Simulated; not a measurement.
# NMR shift of metallic Cu3Pt from a Zeeman field

Wanted: spin susceptibility and spin part of the Knight shift of Cu3Pt, from the response to a Zeeman field.

Calculated with an electronic-structure code; DFT, PBE, plane-wave PAW, default files (PAW set soft_2), collinear spin, scalar-relativistic.

### 1. The structure

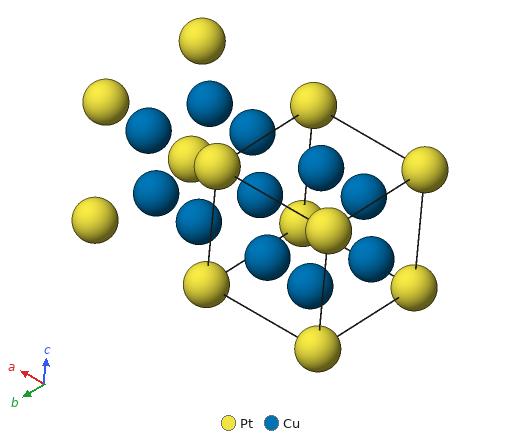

Start, viewed from a free direction; platinum yellow, copper blue. 2×1×1 cells are drawn. Some periodic images of atoms are drawn too.

The cell is an entry of the Crystallography Open Database; it need not be the form that is stable at ambient conditions.

### 2. Applying a field to the spins

A field acting on the spins alone polarises the electrons at the Fermi level, and through exchange the cores. The spin density that this leaves at a nucleus gives the contact field (2μ₀/3) μB ρ_s, and its ratio to B is the isotropic contact shift K; the spin-dipolar anisotropy is not included. The field, 400 T, is far above laboratory fields so that the moment stands clear of numerical noise; it splits the spins by 46 meV, against a smearing of 70 meV. The net moment comes from states near the Fermi level, so the mesh must be dense.

input.yaml

```yaml
crystal:
  lattice:
    - [3.71, 0.0, 0.0]
    - [0.0, 3.71, 0.0]
    - [0.0, 0.0, 3.71]
  atoms:
    - { symbol: Pt, position: [0.0, 0.0, 0.0] }
    - { symbol: Cu, position: [0.5, 0.5, 0.0] }
    - { symbol: Cu, position: [0.5, 0.0, 0.5] }
    - { symbol: Cu, position: [0.0, 0.5, 0.5] }
kpoints:
  mp_grid: { grid: [12, 12, 12] }
scf:
  lower_state_search: "off"
  occupations: { method: fermi_dirac, width: 0.07 }
  convergence: { dr2_threshold: 1.0e-10 }
hamiltonian:
  xc: pbe
output:
  efg: { contact_densities: true, quadrupole_moments_barn: { Cu: -0.22 } }
  forces: false
  dos: { de: 0.02 }
  write_density: true
  write_potential: true
  elf: true
  volumetric_format: npy
magnetization:
  spin_polarized: true
  magnetic_field: 400
```

Started as:

```
> dft run input.yaml --threads 4 --pin off --max-ram 8192MiB --backend cpu --events-out ev --progress --plain --runs-dir out
```

Numbers of over 12 decimals in the logs are rounded to 6 here.

Log:

```text
[a pick of lines, long numbers rounded; other set-up, energy and force rows are left out]
Functional definition: PBE
Basis set: ecut = 420 eV, 1021 PW (Γ)
Symmetry: 48 space group operations
k-points: 84 of 1728
SCF iter   1: F=—  HF=-32401.636465 eV  |F-HF|=—  |Δ(HF+E_count)|=         —  Δρ=7.86e-2 (↑7.67e-2 ↓7.86e-2)  dr2=1.26e1  dr2_m=5.71e-4  M=0.049 μB ∫|m|=0.049 μB  β_m=1.00  ethr=3.10e-3  ⟨swp⟩=5.6  Hψ=24132  notcnv=0  defer=84
preconditioner: auto → Kerker (q_TF=auto, 2.909 Å⁻¹)  [metal: Δε(μ)=0.009 eV  Ē_g=9.331 eV  σ=0.070 eV  W_gap=0.03  n_scr=18 (ndim 8)  ℏωp=34.1 eV  f_vac=0.000  D(μ)=2.11/eV (n_scr^D=18)]
SCF iter   2: F=—  HF=-32399.785372 eV  |F-HF|=—  |Δ(HF+E_count)|=    1.85e0  Δρ=3.74e-2 (↑3.70e-2 ↓3.74e-2)  dr2=3.40e0  dr2_m=2.79e-5  M=0.057 μB ∫|m|=0.057 μB  β_m=1.00  ethr=3.10e-3  ⟨swp⟩=2.0  Hψ=13069  notcnv=0  defer=278
SCF iter   3: F=—  HF=-32397.075747 eV  |F-HF|=—  |Δ(HF+E_count)|=    2.71e0  Δρ=8.83e-2 (↑3.81e-2 ↓8.83e-2)  dr2=1.66e0  dr2_m=1.65e0  M=2.589 μB ∫|m|=2.589 μB  ethr=3.10e-3  ⟨swp⟩=2.0  Hψ=11753  notcnv=0  defer=278
SCF iter   4: F=—  HF=-32398.916228 eV  |F-HF|=—  |Δ(HF+E_count)|=         —  Δρ=6.17e-2 (↑6.17e-2 ↓3.72e-2)  dr2=5.72e-1  dr2_m=1.06e0  M=0.427 μB ∫|m|=0.427 μB  β_m=0.30  ethr=2.22e-3  ⟨swp⟩=1.5  Hψ=8903  notcnv=0  defer=235
SCF iter   5: F=—  HF=-32398.983892 eV  |F-HF|=—  |Δ(HF+E_count)|=   6.77e-2  Δρ=4.11e-2 (↑4.11e-2 ↓3.37e-2)  dr2=1.31e-1  dr2_m=6.24e-1  M=0.320 μB ∫|m|=0.320 μB  β_m=0.30  ethr=7.63e-4  ⟨swp⟩=2.0  Hψ=8222  notcnv=0  defer=244
SCF iter   6: F=—  HF=-32399.015848 eV  |F-HF|=—  |Δ(HF+E_count)|=   3.20e-2  Δρ=3.13e-2 (↑3.13e-2 ↓2.49e-2)  dr2=6.99e-2  dr2_m=3.56e-1  M=0.248 μB ∫|m|=0.248 μB  β_m=0.30  ethr=1.74e-4  ⟨swp⟩=2.4  Hψ=10100  notcnv=0  defer=250
SCF iter   7: F=—  HF=-32399.042423 eV  |F-HF|=—  |Δ(HF+E_count)|=   2.66e-2  Δρ=2.67e-2 (↑1.68e-2 ↓2.67e-2)  dr2=5.06e-2  dr2_m=2.14e-1  M=0.184 μB ∫|m|=0.184 μB  β_m=0.30  ethr=9.32e-5  ⟨swp⟩=2.0  Hψ=11781  notcnv=0  defer=250
SCF iter   8: F=—  HF=-32399.068516 eV  |F-HF|=—  |Δ(HF+E_count)|=   2.61e-2  Δρ=2.01e-2 (↑1.25e-2 ↓2.01e-2)  dr2=2.79e-2  dr2_m=1.21e-1  M=0.146 μB ∫|m|=0.147 μB  β_m=0.30  ethr=6.74e-5  ⟨swp⟩=1.0  Hψ=8913  notcnv=0  defer=249
SCF iter   9: F=—  HF=-32399.079855 eV  |F-HF|=—  |Δ(HF+E_count)|=   1.13e-2  Δρ=1.42e-2 (↑1.01e-2 ↓1.42e-2)  dr2=7.68e-3  dr2_m=6.81e-2  M=0.120 μB ∫|m|=0.120 μB  β_m=0.65  ethr=3.72e-5  ⟨swp⟩=1.1  Hψ=7287  notcnv=0  defer=249
SCF iter  10: F=—  HF=-32399.102066 eV  |F-HF|=—  |Δ(HF+E_count)|=   2.22e-2  Δρ=7.02e-3 (↑4.74e-3 ↓7.02e-3)  dr2=4.65e-2  dr2_m=7.84e-4  M=0.047 μB ∫|m|=0.047 μB  β_m=0.48  ethr=1.02e-5  ⟨swp⟩=2.0  Hψ=14516  notcnv=0  defer=250
SCF iter  11: F=—  HF=-32399.091342 eV  |F-HF|=—  |Δ(HF+E_count)|=         —  Δρ=1.40e-3 (↑5.96e-4 ↓1.40e-3)  dr2=3.79e-4  dr2_m=3.29e-4  M=0.035 μB ∫|m|=0.035 μB  β_m=0.48  ethr=1.02e-5  ⟨swp⟩=5.6  Hψ=21714  notcnv=0  defer=227
SCF iter  12: F=—  HF=-32399.091710 eV  |F-HF|=—  |Δ(HF+E_count)|=   3.68e-4  Δρ=5.94e-4 (↑4.60e-4 ↓5.94e-4)  dr2=1.37e-5  dr2_m=1.22e-4  M=0.038 μB ∫|m|=0.038 μB  β_m=0.68  ethr=5.06e-7  ⟨swp⟩=2.0  Hψ=12312  notcnv=0  defer=197
SCF iter  13: F=—  HF=-32399.091999 eV  |F-HF|=—  |Δ(HF+E_count)|=   2.89e-4  Δρ=1.06e-3 (↑7.28e-4 ↓1.06e-3)  dr2=9.94e-4  dr2_m=1.75e-5  M=0.040 μB ∫|m|=0.040 μB  β_m=0.68  ethr=1.82e-8  ⟨swp⟩=2.7  Hψ=14538  notcnv=0  defer=197
SCF iter  14: F=—  HF=-32399.091845 eV  |F-HF|=—  |Δ(HF+E_count)|=   1.54e-4  Δρ=9.73e-5 (↑9.73e-5 ↓6.55e-5)  dr2=9.73e-6  dr2_m=6.90e-7  M=0.041 μB ∫|m|=0.041 μB  β_m=0.75  ethr=1.82e-8  ⟨swp⟩=2.9  Hψ=14807  notcnv=0  defer=197
SCF iter  15: F=—  HF=-32399.091858 eV  |F-HF|=—  |Δ(HF+E_count)|=   1.30e-5  Δρ=6.15e-5 (↑6.15e-5 ↓3.49e-5)  dr2=2.41e-6  dr2_m=1.15e-7  M=0.041 μB ∫|m|=0.041 μB  β_m=0.88  ethr=1.30e-8  ⟨swp⟩=2.0  Hψ=13064  notcnv=0  defer=197
SCF iter  16: F=—  HF=-32399.091864 eV  |F-HF|=—  |Δ(HF+E_count)|=   5.77e-6  Δρ=9.80e-6 (↑9.80e-6 ↓5.06e-6)  dr2=9.24e-8  dr2_m=4.76e-9  M=0.041 μB ∫|m|=0.041 μB  β_m=0.94  ethr=3.21e-9  ⟨swp⟩=2.1  Hψ=9906  notcnv=0  defer=197
SCF iter  17: F=—  HF=-32399.091864 eV  |F-HF|=—  |Δ(HF+E_count)|=   5.97e-9  Δρ=1.49e-6 (↑1.47e-6 ↓1.49e-6)  dr2=9.20e-9  dr2_m=3.83e-11  M=0.041 μB ∫|m|=0.041 μB  β_m=0.97  ethr=1.23e-10  ⟨swp⟩=2.2  Hψ=10382  notcnv=0  defer=197
SCF iter  18: F=—  HF=-32399.091864 eV  |F-HF|=—  |Δ(HF+E_count)|=   2.67e-9  Δρ=4.49e-7 (↑2.35e-7 ↓4.49e-7)  dr2=1.89e-10  dr2_m=1.54e-11  M=0.041 μB ∫|m|=0.041 μB  β_m=0.96  ethr=1.23e-11  ⟨swp⟩=2.0  Hψ=9894  notcnv=0  defer=197
SCF iter  19: F=-32399.091864 eV  HF=-32399.091864 eV  |F-HF|=1.82e-11  |Δ(HF+E_count)|=  5.82e-11  Δρ=1.65e-7 (↑1.65e-7 ↓7.59e-8)  dr2=2.56e-11  dr2_m=2.50e-12  M=0.041 μB ∫|m|=0.041 μB  β_m=0.87  ethr=1.00e-12  ⟨swp⟩=6.9  Hψ=23636  notcnv=0
SCF iter  20: F=-32399.091864 eV  HF=-32399.091864 eV  |F-HF|=0.00e0  |Δ(HF+E_count)|=  1.46e-11  Δρ=3.70e-8 (↑3.33e-8 ↓3.70e-8)  dr2=1.59e-12  dr2_m=2.78e-13  M=0.041 μB ∫|m|=0.041 μB  ethr=1.00e-12  ⟨swp⟩=1.1  Hψ=15519  notcnv=0
SCF converged after 20 iterations
Magnetization: 0.0410 μB (37.5205 up, 37.4795 down)
Absolute magnetization: 0.0410 μB (∫|ρ↑−ρ↓|, with the PAW one-centre terms)
Per-site moments (μB) at R_I (Å): [(0.00991986, 1.082139), (0.00844973, 1.082139), (0.00844973, 1.082139), (0.00844973, 1.082139)]
Free energy (F): -32399.091864 eV
Fermi energy:    18.129898 eV
--- PAW observables at the nuclei: V_zz in 10²¹ V/m², potentials from the cell's mean, atoms counted from 1 ---
  atom   1  Pt V_zz =    +0.000000   η = 0.0000   by run symmetry: forbidden
            electrostatic potential = -16120.540067 V   contact ρ = 12084525.933262 e/Å³   contact ρ_s (e/Å³): all electrons +0.182645, valence +0.216833
  atom   2  Cu V_zz =    +2.653192   η = 0.0000   by run symmetry: allowed   C_q = -14.1139 MHz
            electrostatic potential = -3765.292397 V   contact ρ = 147558.936496 e/Å³   contact ρ_s (e/Å³): all electrons +0.087378, valence +0.107497
  atom   3  Cu V_zz =    +2.653192   η = 0.0000   by run symmetry: allowed   C_q = -14.1139 MHz
            electrostatic potential = -3765.292397 V   contact ρ = 147558.936496 e/Å³   contact ρ_s (e/Å³): all electrons +0.087378, valence +0.107497
  atom   4  Cu V_zz =    +2.653192   η = 0.0000   by run symmetry: allowed   C_q = -14.1139 MHz
            electrostatic potential = -3765.292397 V   contact ρ = 147558.936496 e/Å³   contact ρ_s (e/Å³): all electrons +0.087378, valence +0.107497
--- Band table (eV; the first three rows and the last of 168) ---
  k-point 0 ↑: bands = ["-94.0295", "-94.0201", "-94.0201", "-79.7727", "-51.4294", "-51.4294", "-51.4294", "-51.3932", "-51.3932", "-51.3932", "-51.3756", "-51.3756", "-51.3756", "-34.0085", "-34.0085", "-34.0085", "8.8989", "12.7040", "12.7040", "13.5705", "13.5705", "13.5705", "13.7953", "15.4648", "15.4648", "15.4648", "16.3569", "16.3569", "16.8096", "16.9458", "16.9458", "16.9458", "17.4644", "17.4644", "18.0207", "18.0207", "18.0207", "19.9851", "19.9851", "19.9851", "25.2614", "26.9554", "26.9554", "29.7416", "29.7416"]
  k-point 1 ↑: bands = ["-94.0293", "-94.0202", "-94.0201", "-79.7727", "-51.4288", "-51.4288", "-51.4284", "-51.3933", "-51.3933", "-51.3932", "-51.3765", "-51.3760", "-51.3760", "-34.0090", "-34.0085", "-34.0085", "8.9860", "12.7442", "12.7454", "13.5955", "13.6004", "13.6004", "13.8180", "15.4364", "15.4866", "15.4866", "16.3330", "16.3649", "16.7878", "16.8560", "16.8560", "16.9458", "17.4092", "17.4342", "17.8037", "17.8037", "18.0174", "19.5475", "20.3146", "20.3146", "25.4992", "26.8683", "27.3209", "29.6839", "29.7261"]
  k-point 2 ↑: bands = ["-94.0289", "-94.0206", "-94.0200", "-79.7727", "-51.4274", "-51.4274", "-51.4258", "-51.3937", "-51.3937", "-51.3933", "-51.3793", "-51.3770", "-51.3770", "-34.0106", "-34.0085", "-34.0085", "9.2440", "12.8427", "12.8635", "13.6682", "13.6898", "13.6898", "13.8867", "15.3543", "15.5515", "15.5515", "16.2638", "16.3871", "16.5814", "16.5814", "16.7203", "16.9460", "17.2341", "17.3527", "17.4172", "17.4172", "18.0087", "18.6037", "21.0517", "21.0517", "25.8005", "26.6350", "28.4574", "29.4473", "29.4473"]
  k-point 83 ↓: bands = ["-93.9679", "-93.9679", "-93.9679", "-79.7209", "-51.3952", "-51.3645", "-51.3645", "-51.3645", "-51.3281", "-51.3281", "-51.3191", "-51.3191", "-51.3191", "-33.9616", "-33.9616", "-33.9616", "12.6470", "12.6470", "12.6470", "13.3784", "15.2115", "15.2115", "15.4764", "15.4764", "15.4764", "15.5641", "15.5641", "15.5641", "16.8742", "16.8742", "16.8742", "17.3399", "17.4202", "17.4202", "17.4202", "17.6709", "17.6709", "17.7792", "17.7792", "17.7792", "21.9454", "23.5976", "23.5976", "23.5976", "37.0273"]
```

Wall time 11 s (4 threads of Arm Neoverse V2, shared host); peak memory 0.6 GiB; 39 s of CPU time.

The moment is 0.0410 μB a cell, a spin susceptibility of 14.3 × 10⁻⁶ emu per mole of atoms. With 7.769 T for 1 e/Å³:

| site | nucleus | contact shift (ppm) | from valence states | rest (mostly cores) |
| --- | --- | --- | --- | --- |
| Pt | 195Pt | 3550 | 4210 | -664 |
| Cu | 63Cu | 1700 | 2090 | -391 |

The split depends on the files: semicore shells that they treat as valence count in the first part.

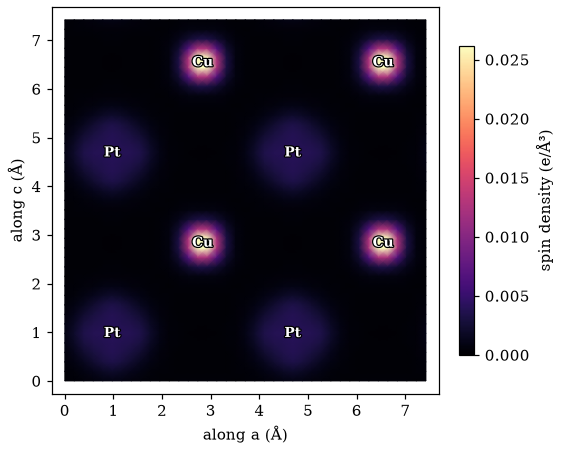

Spin density in the ac plane at fractional y = 0.000, with atoms of Pt and Cu within 0.2 Å of it. The map starts off the cell's origin, so that atoms lie inside it.

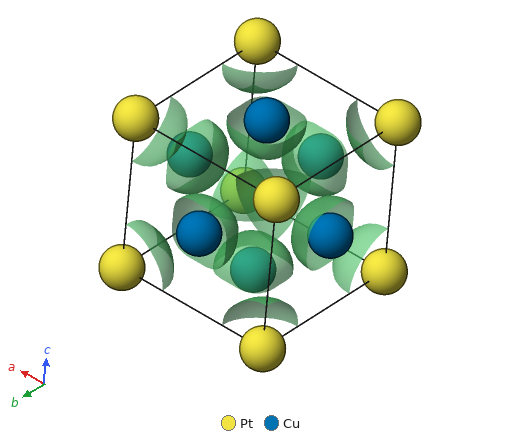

Surface of spin density = 7.0e-4 e/Å³, which holds about 70 % of the integral of its size.

### 3. Is the response linear?

The shift is a ratio that holds only while the moment grows in step with the field, so the field is doubled.

input.yaml, as its differences from that of step 2:

```diff
@@ -21,9 +21,4 @@
   forces: false
-  dos: { de: 0.02 }
-  write_density: true
-  write_potential: true
-  elf: true
-  volumetric_format: npy
 magnetization:
   spin_polarized: true
-  magnetic_field: 400
+  magnetic_field: 800
```

Log:

```text
[a pick of lines, long numbers rounded; other set-up, energy and force rows are left out]
[...]
Basis set: ecut = 420 eV, 1021 PW (Γ)
[... 1 set-up line as in the run before ...]
k-points: 84 of 1728
[...]
SCF converged after 19 iterations
Magnetization: 0.0817 μB (37.5409 up, 37.4591 down)
Absolute magnetization: 0.0817 μB (∫|ρ↑−ρ↓|, with the PAW one-centre terms)
Per-site moments (μB) at R_I (Å): [(0.019828, 1.082139), (0.016820, 1.082139), (0.016820, 1.082139), (0.016820, 1.082139)]
Free energy (F): -32399.093285 eV
Fermi energy:    18.132687 eV
[...]
atom   1  Pt V_zz =    -0.000000   η = 0.0000   by run symmetry: forbidden
[...]
atom   2  Cu V_zz =    +2.642206   η = 0.0000   by run symmetry: allowed   C_q = -14.0554 MHz
[...]
atom   3  Cu V_zz =    +2.642206   η = 0.0000   by run symmetry: allowed   C_q = -14.0554 MHz
[...]
atom   4  Cu V_zz =    +2.642206   η = 0.0000   by run symmetry: allowed   C_q = -14.0554 MHz
[...]
```

Run time: 9.1 s. Hardware: 4 threads; peak memory 0.59 GiB; 32 s of CPU time.

The moment goes from 0.0410 to 0.0817 μB, a factor of 1.99, and the shift of Pt from 3550 to 3550 ppm. The response is linear on all sites, to 3 % of the larger of shift and valence part or 3 ppm; the largest move is -7 ppm, on Cu.

### 4. Other settings

Each row names what differs in the settings from the first run, the PAW files staying the same unless named (PBE, default files (PAW set soft_2), mesh 12×12×12, fermi dirac smearing of 0.07 eV, cutoff 420 eV, 400 T). Shifts in ppm; times on 4 threads of Arm Neoverse V2, shared host.

| run | time | χ_s (10⁻⁶ emu/mol) | Pt | Cu |
| --- | --- | --- | --- | --- |
| first run | 11 s | 14.3 | 3550 | 1700 |
| 2000 T | 8.8 s | 14.2 | 3630 | 1650 |
| fermi dirac 0.05 eV | 9.4 s | 13.9 | 3600 | 1790 |
| fermi dirac 0.1 eV | 9.3 s | 15.0 | 3610 | 1600 |

### 5. What came out

| Item | Value |
| --- | --- |
| 195Pt contact shift | 3550 ppm |
| 63Cu contact shift | 1700 ppm |
| spin susceptibility | 14.3 × 10⁻⁶ emu per mole of atoms |

In words: The spin part of the Knight shift is 3550 ppm on Pt and 1700 ppm on Cu in the first run. For its size, with shifts under 60 ppm counted as 60, Cu moves most with the settings. Widening the smearing to 0.1 eV changes the shift of Cu by -6 %. No row of the table has a finer mesh on this cell, so the value may still hold a sampling error. Narrowing the smearing to 0.05 eV on the same mesh changes the shift of Cu by +5 %; a narrower smearing also needs a finer mesh, so this mixes a real change with noise. Over the rows of this table on the first cell the shift spans 3550 to 3630 ppm on Pt and 1600 to 1790 ppm on Cu. 1 further run of this session (failed, refused or on trial settings) is not shown. The orbital shift is left out; on d- and f-block metals such as Pt and Cu it can be large. Spin-orbit coupling is missing.

[Logs are printed without paths, hosts, clocks, repeated set-up lines and the standing remarks that a program may print on its own settings, such as how far it seeks lower states.]

[Hosts, paths, dates, database ids (printed as entryN), source tags and the programs' standing remarks are cut or masked in the printed files.]
